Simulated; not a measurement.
# Neighbours in GdAg, shell by shell

GdAg in the cubic space group Pm3̄m, with a = 3.739 Å. This is the relaxed structure, by RPBE.

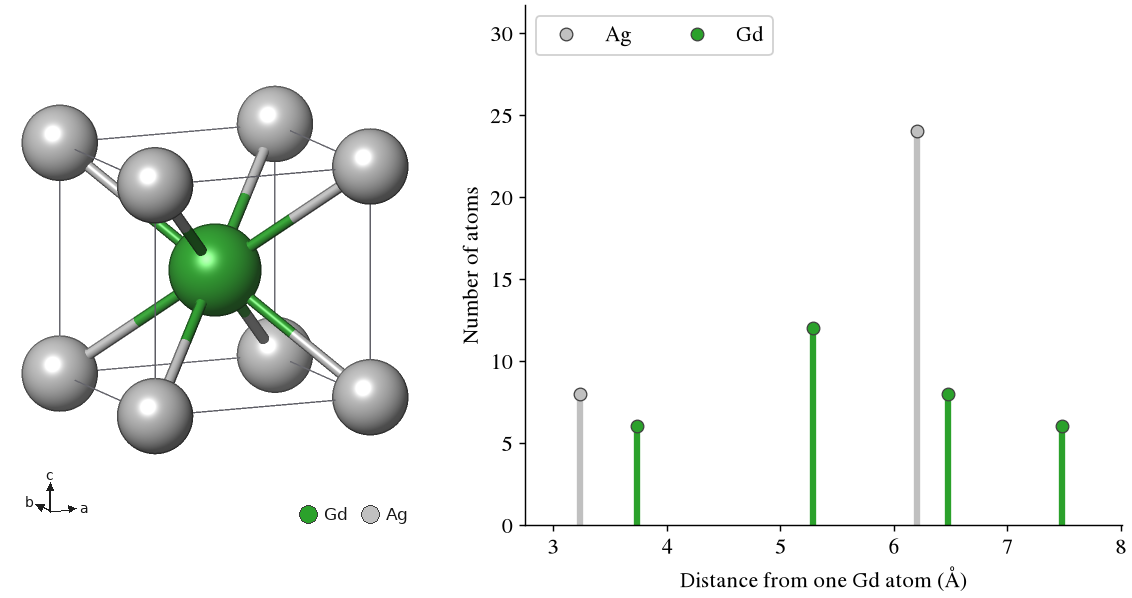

Counting outward from one Gd, the atoms come in shells: 8 Ag at 3.24 Å, 6 Gd at 3.74 Å, 12 Gd at 5.29 Å and 24 Ag at 6.20 Å. A pair distribution function has its peaks at these distances, each broadened by the atoms' motion. The nearest other Gd atoms lie 3.74 Å away, 1.15 times as far as the first shell.

| distance (Å) | element | atoms |
| --- | --- | --- |
| 3.238 | Ag | 8 |
| 3.739 | Gd | 6 |
| 5.288 | Gd | 12 |
| 6.200 | Ag | 24 |
| 6.476 | Gd | 8 |
| 7.478 | Gd | 6 |

The run (cell relaxation, RPBE, spin-polarised, GdAg, 2 atoms, k-mesh 10×10×10, cutoff 420 eV) took 30 s on 4 threads of Arm Neoverse N1, shared host.
